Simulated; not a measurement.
# GeH2 (triplet): trial inputs and their diagnosis at distance Ge1–H2 = 1.706 Å

2 inputs are run for GeH2 (triplet) as typed; the log has to tell whether the result can be used and what must change.

The runs use an electronic-structure code, Gaussian basis; the settings change from run to run.

21 further runs of the same task are left out: 17 that didn't finish, 4 set aside as unsound or not needed.

### Step 1. The geometry

The geometry derives from a PBE0/def2-TZVP stationary point (not a proven minimum). One bond is set to the value named and the two fragments are kept rigid. No spin-orbit coupling is included. The filled d shell of Ge may be among the frozen orbitals whatever the setting's name suggests; the logs give the count.

3 atoms, charge 0, spin multiplicity 3.

Atoms are counted from 1 here; the program's logs count them from 0.

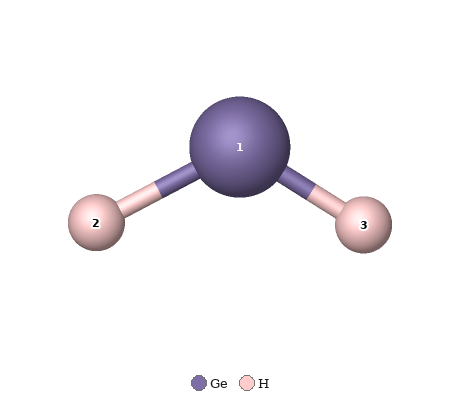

The geometry (germanium purple, hydrogen pink); atoms are numbered from 1 in the order of the file.

### Step 2. Try 1

Input file in.yaml:

```yaml
crystal:
  periodic: [false, false, false]
  atoms:
    - {symbol: Ge, position_ang: [0.000000, -0.021903, 0.001935]}
    - {symbol: H, position_ang: [0.000000, 0.830600, -1.475791]}
    - {symbol: H, position_ang: [0.000000, 0.747916, 1.336336]}
basis:
  gaussian: {orbitals: def2-SVPD, fitting: {mean_field: def2-universal-jkfit}}
magnetization: {spin_polarized: false, initial_magnetization: 2}
hamiltonian: {xc: pbe}
correlation: {method: fic_mrcisd_q, electrons: outside_noble_gas, active_space: {window: {electrons: 4, orbitals: 4}}}
accuracy: high
scf: {omitted_lower_state_checks: [cluster_reference]}
```

Launch:

```sh
$ dft run in.yaml --threads 1 --pin off --events-out ev --progress --plain --max-ram 2393MiB
```

What it wrote:

```text
Error: invalid value for `correlation.active_space`: it starts from restricted Hartree–Fock orbitals; set hamiltonian.xc: hf without magnetization.spin_polarized
```

It took 0.03 s on 1 thread of Arm Neoverse V1, shared host.

Diagnosis: The run was refused. An active space is asked on a functional's orbitals. To mend it, start from Hartree-Fock.

### Step 3. Try 2

Input file in.yaml:

```yaml
crystal:
  periodic: [false, false, false]
  atoms:
    - {symbol: Ge, position_ang: [0.050000, 0.830600, -1.425791]}
    - {symbol: H, position_ang: [0.000000, 0.830600, -1.475791]}
    - {symbol: H, position_ang: [0.000000, 0.747916, 1.336336]}
basis:
  gaussian: {orbitals: cc-pVDZ}
magnetization: {spin_polarized: false, initial_magnetization: 2}
correlation: {method: ccsdt, electrons: outside_noble_gas}
scf: {lower_state_search: full}
output: {forces: true}
```

The command is unchanged.

What it wrote, cut to the lines that bear on the results:

```text
Functional definition: HF
  name "HF"
  cite "Fock, Z. Phys. 61, 126 (1930) doi:10.1007/BF01340294"
  parent pbe
[...]
624 factors; integrals over basis functions are off by at most 2.3e-7 eV
[...]
mean field -52572.80632673 eV, -1932.0149973792 hartree, gradient 5.4e-6 eV, S^2 2.000000; 21 other end points of the search recorded, 0 dependent functions left out
[...]
determinant -52572.80632673 eV, -1932.0149973792 hartree, with singles and doubles -52576.65214617 eV, -1932.1563286368 hartree
determinant -52572.42845949 eV, -1932.0011110143 hartree, with singles and doubles -52574.71191756 eV, -1932.0850265505 hartree
determinant -52572.26355846 eV, -1931.9950510132 hartree, with singles and doubles -52574.69852020 eV, -1932.0845342069 hartree
determinant -52572.21383846 eV, -1931.9932238370 hartree, with singles and doubles -52574.61001534 eV, -1932.0812817131 hartree
[...]
unrestricted determinant -52574.78149184 eV, -1932.0875833584 hartree, S^2 2.8874
14 core orbitals not correlated: weight in the atoms' cores, before any rotation towards them, 0.994 or more for the frozen orbitals, at most 0.002 for the correlated occupied ones
reference -52572.80632673 eV, -1932.0149973792 hartree; 4, 2 occupied and 19, 21 virtual orbitals, 624 factors
second order -2.46716388 eV of doubles, -0.07924305 eV of singles
cycle   1  -3.04668496 eV  change   -6.6e-1 eV  update   1.2e-1
[...]
cycle  31  -4.09668512 eV  change   -1.6e-7 eV  update   1.6e-7
WARN: these amplitudes may be one of several solutions (largest doubles amplitude 0.41, level shift 1.14 eV)
[...]
Total energy: -52576.90301184 eV, -1932.1655477804 hartree
Atom 0 at     0.050000     0.830600    -1.425791 Å, force 56058.014767    -0.046509 56059.596573 eV/Å
Atom 1 at     0.000000     0.830600    -1.475791 Å, force -56058.042892     0.017068 -56058.623375 eV/Å
Atom 2 at     0.000000     0.747916     1.336336 Å, force     0.028125     0.029442    -0.973197 eV/Å
Dipole moment:    -0.010977     0.002513    -0.096447 e Å
```

It took 16 s on 1 thread of Arm Neoverse V1, shared host.

What is wrong: The run converged, which proves nothing about the input. One atom lies on top of another. The shortest distance is 0.07 Å, against 1.54 Å in the geometry of step 1. Its energy belongs to another geometry. Fix: restore its position.

### Step 4. How the runs ended

| try | level | ended | cause | time |
| --- | --- | --- | --- | --- |
| 1 | MRCISD+Q(4,4)/def2-SVPD | refused | an active space is asked on a functional's orbitals | 0.03 s |
| 2 | CCSDT on ROHF/cc-pVDZ | converged | one atom lies on top of another | 16 s |

1 refused, 1 converged. The input that converges on a wrong geometry or spin is the dangerous one: no error points at it, so geometry and ⟨S²⟩ have to be checked.
